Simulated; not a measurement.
**Single-point calculation, with input and output: HfS2**

- system: HfS2 (P-3m1, 3 atoms in the cell)
- method: DFT, LDA, all-electron LAPW, scalar-relativistic; levels at fixed fractional wave vectors of a strained or displaced cell, no spin polarisation

The structure derives from a Materials Project entry. It belongs to a series of runs on one base structure; here: film at in-plane strain +0.02. Figures and captions count atoms from 1; the log counts them from 0 in places.

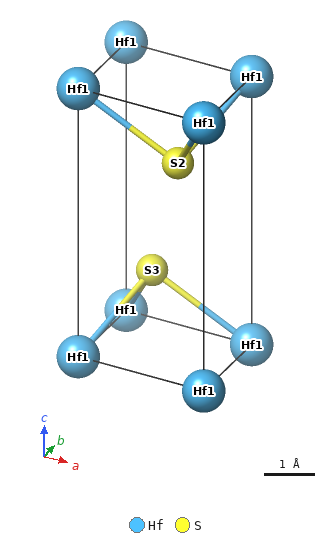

The structure (ball-and-stick view of the cell of the calculation, seen slightly off an axis; atoms are numbered from 1 in the order of the input).

### The input
```yaml
crystal:
  lattice:
    - [3.62679743152, 0.0, 0.0]
    - [-1.81339871576, 3.14089871007, 0.0]
    - [0.0, 0.0, 5.63708754384]
  atoms:
    - { symbol: Hf, position: [0.0, 0.0, 0.0] }
    - { symbol: S, position: [0.666666666667, 0.333333333333, 0.749580584011] }
    - { symbol: S, position: [0.333333333333, 0.666666666667, 0.250419415989] }
kpoints:
  mp_grid: { grid: [6, 6, 4] }
scf:
  occupations: { method: fixed }
  convergence: { dr2_threshold: 1.0e-10 }
hamiltonian:
  xc: lda
  pseudopotentials: { kind: all_electron, lapw: { basis_error: 0.0005 } }
output:
  forces: true
  stress: true
  eigenstates:
    kpoints:
      - [0.0, 0.0, 0.0]
      - [0.5, -0.5, 0.5]
      - [0.0, 0.5, 0.5]
      - [0.5, 0.0, -0.5]
      - [0.0, 0.0, -0.5]
      - [-0.5, 0.0, 0.0]
      - [-0.5, 0.5, 0.0]
      - [0.0, -0.5, 0.0]
  eigenvalues: true
```

Machine: 1 thread of Arm Neoverse V2, 24 GiB of memory available, shared host.

Run as:
```bash
dft run input.yaml --threads 1 --pin off --max-ram 3072MiB --backend cpu --events-out ev --progress --plain --runs-dir out
```

### What the program printed
```
LAPW: plane waves up to 8.597 Å⁻¹, error target 5.0e-4 eV per atom; small_component_spin mean_spin; S in spheres of 1.078 Å, 14 of its electrons in bands, Dirac shells []; Hf in spheres of 1.448 Å, 42 of its electrons in bands, Dirac shells [] (how accurate: hamiltonian.pseudopotentials.lapw.basis_error, Limitations)
Engine: dft, aarch64-unknown-linux-gnu
Pseudopotentials: kind: all_electron
Pseudopotential: Hf, LAPW, valence charge 42, lapw/all_electron/scalar/gaussian/Hf, Koelling and Harmon's equation, gaussian nucleus
Pseudopotential: S, LAPW, valence charge 14, lapw/all_electron/scalar/gaussian/S, Koelling and Harmon's equation, gaussian nucleus
Functional definition: SPW92
  exchange = slater_x
  correlation = pw_c
davidson cushion auto → on  (no smearing: the cushion is to keep the highest requested band from converging to the state above it; pin scf.eigensolver.cushion to override)
Crystal: 3 atoms, lattice volume = 64.214 Å³
Basis set: ecut = 281.58996782802836 eV, 687 PW (Γ), exchange–correlation at level 2
Bands: 42, of which v1, the nominal top of the filled ones, is band 35 counted from 1 (34 counted from 0)
Symmetry: 12 space group operations
Space group: P-3m1 (ITA 164), of the structure as read, at distance tolerance 4.0e-5 Å
k-points: 24 of 144
Non-local potential: Hf, projectors of the file, none
Non-local potential: S, projectors of the file, none
Initial density: superposition of atomic densities (chi_scale 0.1, normalization cell, long waves kept (reshape's long-wave potential 0.11 eV rms))
Initial wavefunctions: plane waves of lowest kinetic energy (no species holds an atomic orbital)
Functional: x = slater, c = lda
iter 1 solved again at ethr=3.10e-3 eV; its pass at ethr=1.00e-1 eV (dr2=2.17e0 eV) is discarded
SCF iter   1: F=—  HF=-431671.975581 eV  |F-HF|=—  |Δ(HF+E_count)|=         —  Δρ=4.82e-2  dr2=2.17e0  ethr=3.10e-3  ⟨swp⟩=2.0  Hψ=6483  notcnv=0
preconditioner: auto → Resta (q_TF=auto, 2.768 Å⁻¹)  ε∞=3.8  [insulator: Δε(μ)=1.719 eV  Ē_g=16.517 eV  n_scr=22 (ndim 8)  ℏωp=27.8 eV  f_vac=0.125  ε∞_Penn≈3.8]
SCF iter   2: F=—  HF=-431671.200339 eV  |F-HF|=—  |Δ(HF+E_count)|=   7.75e-1  Δρ=1.87e-2  dr2=3.29e-1  ethr=3.10e-3  ⟨swp⟩=3.0  Hψ=3014  notcnv=0
SCF iter   3: F=—  HF=-431671.125700 eV  |F-HF|=—  |Δ(HF+E_count)|=   7.46e-2  Δρ=1.15e-2  dr2=1.13e-1  ethr=4.71e-4  ⟨swp⟩=2.8  Hψ=3074  notcnv=0
SCF iter   4: F=—  HF=-431671.097121 eV  |F-HF|=—  |Δ(HF+E_count)|=         —  Δρ=4.05e-3  dr2=1.26e-2  ethr=1.62e-4  ⟨swp⟩=2.1  Hψ=3040  notcnv=0
the basis was enlarged: its passes take 2.3 MiB over the memory plan, 1 of 1 planned eigensolver slots
iter 5 solved again at ethr=1.66e-6 eV; its pass at ethr=1.80e-5 eV (dr2=1.16e-3 eV) is discarded
SCF iter   5: F=—  HF=-431671.089336 eV  |F-HF|=—  |Δ(HF+E_count)|=   7.79e-3  Δρ=1.27e-3  dr2=1.16e-3  ethr=1.66e-6  ⟨swp⟩=2.0  Hψ=5339  notcnv=0
SCF iter   6: F=—  HF=-431671.089423 eV  |F-HF|=—  |Δ(HF+E_count)|=   8.76e-5  Δρ=3.45e-4  dr2=7.82e-5  ethr=1.66e-6  ⟨swp⟩=2.2  Hψ=3056  notcnv=0
SCF iter   7: F=—  HF=-431671.089455 eV  |F-HF|=—  |Δ(HF+E_count)|=   3.18e-5  Δρ=7.04e-5  dr2=3.75e-6  ethr=1.12e-7  ⟨swp⟩=3.1  Hψ=3117  notcnv=0
SCF iter   8: F=—  HF=-431671.089457 eV  |F-HF|=—  |Δ(HF+E_count)|=   2.20e-6  Δρ=1.50e-5  dr2=2.01e-7  ethr=5.36e-9  ⟨swp⟩=3.0  Hψ=3184  notcnv=0
SCF iter   9: F=—  HF=-431671.089457 eV  |F-HF|=—  |Δ(HF+E_count)|=   1.16e-7  Δρ=3.98e-6  dr2=1.46e-8  ethr=2.88e-10  ⟨swp⟩=3.1  Hψ=3185  notcnv=0
SCF iter  10: F=—  HF=-431671.089457 eV  |F-HF|=—  |Δ(HF+E_count)|=   1.22e-9  Δρ=1.28e-6  dr2=1.69e-9  ethr=2.09e-11  ⟨swp⟩=3.0  Hψ=3285  notcnv=0
SCF iter  11: F=—  HF=-431671.089457 eV  |F-HF|=—  |Δ(HF+E_count)|=    0.00e0  Δρ=4.82e-7  dr2=2.37e-10  ethr=1.04e-11 (applied; sched 2.41e-12)  ⟨swp⟩=2.1  Hψ=3052  notcnv=0
SCF iter  12: F=-431671.089457 eV  HF=-431671.089457 eV  |F-HF|=2.91e-10  |Δ(HF+E_count)|=  5.82e-11  Δρ=8.23e-8  dr2=6.25e-12  ethr=1.02e-11 (applied; sched 1.00e-12)  ⟨swp⟩=2.0  Hψ=3048  notcnv=0
SCF 1 converged in 12 iterations: F = -431671.089457 eV  dr2 = 6.25e-12
```

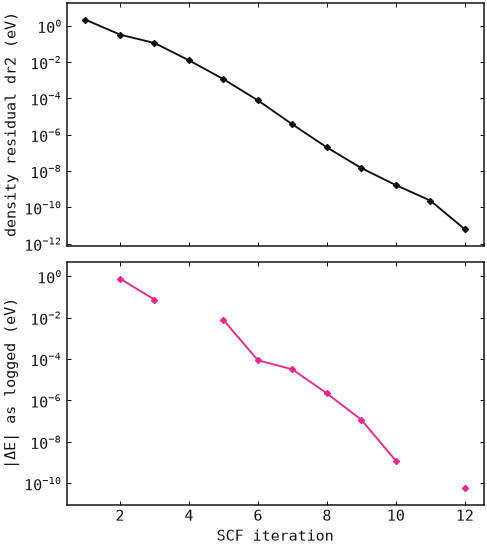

Convergence of the self-consistent field: density residual dr2 and size of the energy change against the SCF iteration. The residual falls at every step.

```
NSCF: frozen V_eff on 8 k-points
SCF converged after 12 iterations
Free energy (F): -431671.089457 eV
Harris-Foulkes:  -431671.089457 eV  (|F-HF|=2.91e-10)
Internal energy: -431671.089457 eV  (E = F + TS)
E sigma→0 (E₀):  -431671.089457 eV
Fermi energy:    10.370234 eV
--- Per-component energies (eV) ---
  E_band       = -6696.329275
  E_kinetic    = 477826.719107
  E_xc         = -9498.592887
  E_electrostatic = -899999.215677  (all electrons and nuclei)
  E_smearing   = -0.000000  (= −TS)
  E_closure    = 0.000000  (closes the sum)
  E_atoms      = -431648.878735  (free atoms, spherical and without spin; not in F)
  Σ components = -431671.089457   (vs F -431671.089457, Δ=0.00e0)
  Basis errors (estimates in eV, not in F): energy 2.2e-4 per atom: plane waves 2.0e-4 (1.2e-4 summed), levels above the bands 0.0e0, relativity 4.2e-9, radial functions 2.0e-5, core shells 1.9e-8; eigenvalues (radial functions only) 1.2e-6; not estimated: angular momenta, meshes, grids; target (lapw.basis_error) 5.0e-4; muffin-tin radii S 1.078 Å, Hf 1.448 Å
--- Forces (eV/Å), atoms counted from 1 ---
  atom   1  Hf     0.00000000     0.00000000     0.00000000
  atom   2  S      0.00000000    -0.00000000    -0.00617416
  atom   3  S      0.00000000     0.00000000     0.00617416
  max |Σ_I F_I| component: 2.62e-31 eV/Å
--- Stress (GPa, compression-positive) ---
       -2.961026       0.000000       0.000000
        0.000000      -2.961026       0.000000
        0.000000       0.000000       0.048924
  P = ⅓ Tr σ = -1.9577 GPa (-19.577 kbar)
--- Band table (eV; the first three rows and the last of 24) ---
  k-point 0: bands = ["-362.5404", "-362.5390", "-362.5390", "-193.3784", "-193.3784", "-190.9346", "-190.9341", "-190.9341", "-190.9089", "-190.9089", "-139.0692", "-139.0692", "-139.0692", "-139.0692", "-139.0684", "-139.0684", "-51.8464", "-20.5589", "-20.4432", "-20.4432", "-3.1559", "-2.0244", "-1.8644", "-1.8468", "-1.8468", "-1.8370", "-1.8370", "-1.8222", "-0.9940", "5.0911", "7.1190", "7.1190", "10.0364", "10.0364", "10.3702", "11.8952", "11.8952", "12.6353", "15.4453", "15.4453", "15.5706", "15.5710"]
  k-point 1: bands = ["-362.5404", "-362.5390", "-362.5390", "-193.3784", "-193.3784", "-190.9346", "-190.9341", "-190.9341", "-190.9089", "-190.9089", "-139.0692", "-139.0692", "-139.0692", "-139.0692", "-139.0684", "-139.0684", "-51.8464", "-20.5592", "-20.4432", "-20.4432", "-3.0150", "-2.0627", "-1.8644", "-1.8468", "-1.8468", "-1.8370", "-1.8370", "-1.8222", "-1.2237", "5.6571", "7.1487", "7.1487", "9.3308", "9.9329", "9.9329", "11.8608", "11.8608", "12.8019", "15.7436", "15.7436", "15.8602", "16.5181"]
  k-point 2: bands = ["-362.5404", "-362.5390", "-362.5390", "-193.3784", "-193.3784", "-190.9346", "-190.9341", "-190.9341", "-190.9089", "-190.9089", "-139.0692", "-139.0692", "-139.0692", "-139.0692", "-139.0684", "-139.0684", "-51.8464", "-20.5595", "-20.4432", "-20.4432", "-2.8156", "-2.1541", "-1.8644", "-1.8468", "-1.8468", "-1.8370", "-1.8370", "-1.8222", "-1.4481", "6.5625", "7.1796", "7.1796", "8.1187", "9.8329", "9.8329", "11.8254", "11.8254", "12.8518", "16.0885", "16.0885", "16.2412", "17.7139"]
  k-point 23: bands = ["-362.5404", "-362.5390", "-362.5390", "-193.3784", "-193.3784", "-190.9346", "-190.9341", "-190.9341", "-190.9089", "-190.9089", "-139.0692", "-139.0692", "-139.0692", "-139.0692", "-139.0684", "-139.0684", "-51.8388", "-20.5848", "-20.5848", "-20.5139", "-1.9503", "-1.9503", "-1.8524", "-1.8495", "-1.8453", "-1.8453", "-1.8291", "-1.3310", "-1.3310", "6.1782", "6.1782", "6.2995", "7.7410", "8.3445", "8.3445", "12.6737", "13.3227", "13.3227", "16.3893", "16.3893", "18.0980", "18.9151"]
```

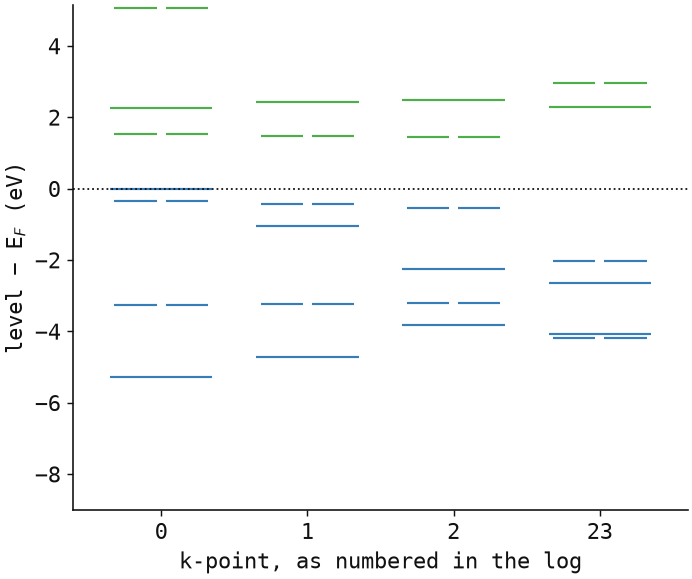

Kohn–Sham levels near the Fermi level (dotted) at the few k-points that the log prints; levels within 0.02 eV of each other stand side by side. Among these points the highest filled and lowest empty levels are 1.46 eV apart; the gap on the full mesh, 0.70 eV, has an edge at a point that isn't printed.

### Key numbers

```tsv
quantity	value
outcome	converged
space group (tolerance 0.01 Å)	P-3m1 (164)
electrons in bands (core shells apart)	70
free energy	−431671.0895 eV
Fermi energy	10.370 eV
gap on the k-point mesh	0.70 eV
pressure	−1.96 GPa
largest force (length of the vector)	0.006 eV/Å
wall time	21 s
peak memory	0.35 GiB
```

### Remarks

Spin–orbit coupling is left out, which matters for Hf.
